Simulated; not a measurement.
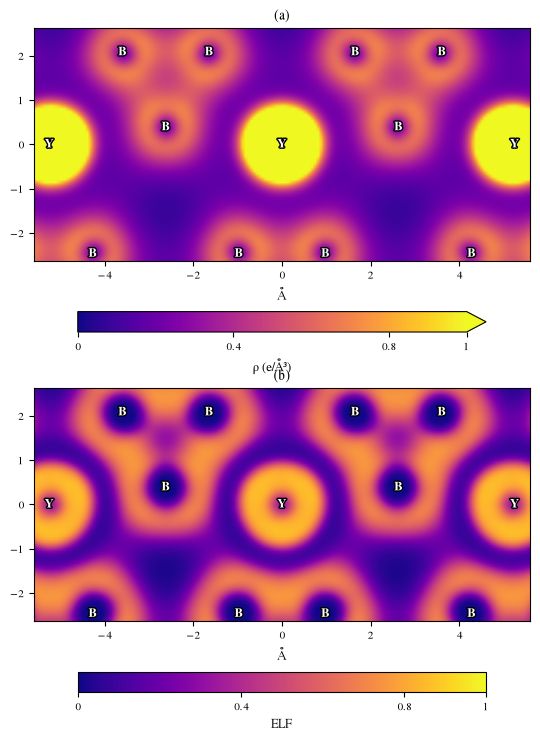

YB$_{7}$. (a) valence electron density; (b) ELF on the (001) plane of the conventional cell.

Space group P-6m2; a structure generated by program, which may or may not match a known phase.

Theory: DFT PBE, scalar-relativistic, plane waves, PAW.

In a PAW calculation such maps are meaningful between the atoms, not at the nuclei.

Interpret the plot.

The plane passes through Y and B nuclei.
Y–B (2.65 Å): the density is about 0.23 e/Å³ at the midpoint; the ELF peaks at about 0.65 in the valence shell of B, 0.8 Å from its nucleus, and drops to about 0.10 between the two atoms.
Between the atoms the lowest density in this plane is 0.08 e/Å³.
The features right at Y lie inside the PAW spheres, where the map follows smoothed inner orbitals and isn't to be read closely.

Timing: the PBE cell relaxation behind this (8 atoms in its input) took 92 s of wall time on one thread of AMD EPYC 9R14 (Zen 4), with a peak memory of 0.53 GiB. The host was shared, so the time is rough. The program was a development build.
